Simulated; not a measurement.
# The crystal structure of LiTaO₃

LiTaO₃ in the trigonal space group R3c, a = 5.192 Å and c = 13.922 Å. Cell and atoms were relaxed with PBE.

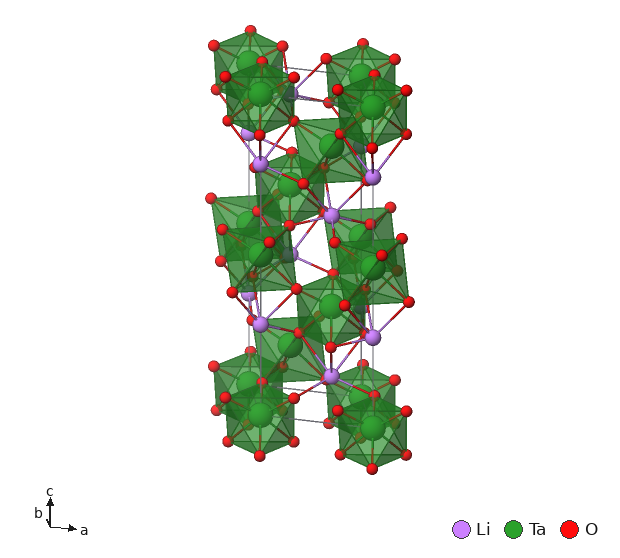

The Ta atoms sit inside the shaded polyhedra. The frame is the conventional cell. Atoms beyond the cell are drawn where they complete the neighbours of those inside.

Each Li has six O neighbours, three at 2.07 Å and three at 2.31 Å. Around each Ta lie six O, at the corners of a distorted octahedron, three at 1.92 Å and three at 2.09 Å. The TaO₆ octahedra share corners with one another. Each O is bound to two Li and two Ta. The bonds link all atoms into one three-dimensional net.

With 6 formula units in a cell of 325.0 Å³ the density is 7.23 g/cm³.

Cost of the run (cell relaxation, PBE, LiTaO3, 10 atoms, k-mesh 7×7×7, cutoff 420 eV): 86 s of wall time on 2 threads of Arm Neoverse V1, shared host.
